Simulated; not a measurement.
# Run report: C6O6V (charge +1), single-point calculation

The run: single-point calculation of C6O6V (V(CO)6), charge +1. Method and program: RKS r2SCAN-D4/def2-TZVP.

The geometry comes from this level: PBE-D4/def2-SVP.

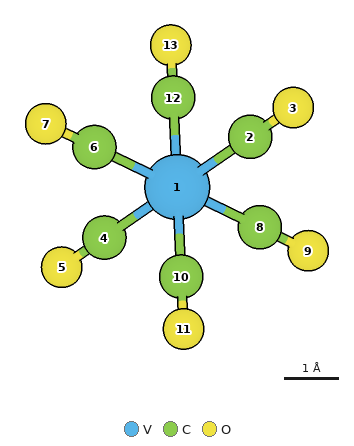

The structure (ball-and-stick view, seen at a tilt; atoms are numbered from 1 in the order of the input). Sticks mark near contacts. Bond lengths as drawn: C–O 1.16 Å and C–V 1.99 Å.

Input
```yaml
crystal:
  periodic: [false, false, false]
  atoms:
    - {symbol: V, position_ang: [0.000962, -0.000782, 0.001555]}
    - {symbol: C, position_ang: [-0.082886, -0.074766, 1.986852]}
    - {symbol: O, position_ang: [-0.144491, -0.123466, 3.141726]}
    - {symbol: C, position_ang: [0.080507, 0.076803, -1.983230]}
    - {symbol: O, position_ang: [0.135373, 0.131447, -3.138226]}
    - {symbol: C, position_ang: [1.987026, -0.064441, -0.066191]}
    - {symbol: O, position_ang: [3.142523, -0.109031, -0.118952]}
    - {symbol: C, position_ang: [-1.985151, 0.061563, 0.063311]}
    - {symbol: O, position_ang: [-3.141014, 0.106326, 0.107594]}
    - {symbol: C, position_ang: [-0.078740, 1.984639, -0.066477]}
    - {symbol: O, position_ang: [-0.132998, 3.139915, -0.114386]}
    - {symbol: C, position_ang: [0.081925, -1.986469, 0.069943]}
    - {symbol: O, position_ang: [0.136955, -3.141737, 0.116490]}
basis:
  gaussian: {orbitals: def2-TZVP, initial_orbitals: start.molden}
total_charge: 1
hamiltonian: {xc: r2scan, dispersion: d4}
scf: {omitted_lower_state_checks: [starts]}
output: {orbitals: {seedname: orbitals}}
```

Launch command:
```bash
dft run in.yaml --threads 4 --pin off --events-out ev --progress --plain --max-ram 9574MiB
```

Output
```
Functional definition: r2SCAN
  name "r2SCAN"
  cite "Furness, Kaplan, Ning, Perdew & Sun, J. Phys. Chem. Lett. 11, 8208 (2020) doi:10.1021/acs.jpclett.0c02405"
  cite "Furness, Kaplan, Ning, Perdew & Sun, J. Phys. Chem. Lett. 11, 9248 (2020) doi:10.1021/acs.jpclett.0c03077"
  parent r2scan
  parameter k0 = 0.174
  parameter k1 = 0.065
  parameter a1 = 4.9479
  exchange = r2scan_x(k0 = k0, k1 = k1, a1 = a1)
  correlation = r2scan_c
these checks for a lower state are left out or cut short: starts
2420 factors; their error is unknown
mean field evaluation 1: about -44182.4892 eV, gradient 9.0e0 eV
mean field evaluation 2: about -44182.6694 eV, gradient 2.6e-1 eV
mean field evaluation 4: about -44182.6745 eV, gradient 1.5e-3 eV
mean field -44182.67451252 eV, -1623.6833402427 hartree, gradient 1.7e-5 eV, S^2 0.000000; 0 other end points of the search recorded, 0 dependent functions left out
reference -44182.67452411 eV, -1623.6833406684 hartree; 53, 53 occupied and 364, 364 virtual orbitals, 2420 factors
Total energy: -44182.80199810 eV, -1623.6880252513 hartree
Checks for a lower state left out: starts
```

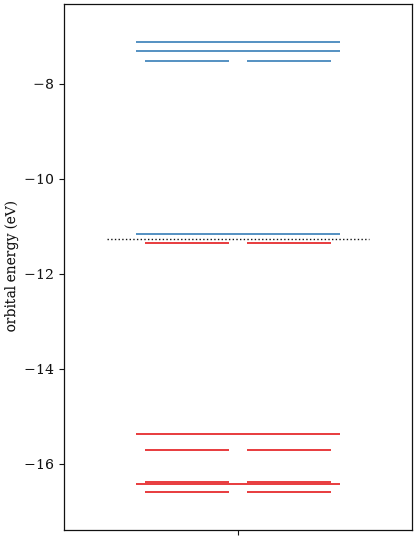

Orbital energies near the frontier; the dotted line parts filled from empty levels, and levels within 0.02 eV of each other stand side by side. Highest filled −11.36 eV, lowest empty −11.16 eV, 0.20 eV apart.

Key numbers

| quantity | value |
| --- | --- |
| outcome | converged |
| total energy | −44182.8020 eV |
| mean-field energy | −44182.6745 eV |
| dispersion energy | −0.1275 eV |
| SCF solution under orbital rotations | stable |
| HOMO | −11.36 eV |
| LUMO | −11.16 eV |
| hardware | 4 threads of Intel Xeon @ 2.90GHz, 108 GiB of memory available, shared host |
| wall time | 13 s (CPU time 47 s) |
| peak memory | 1.1 GiB |
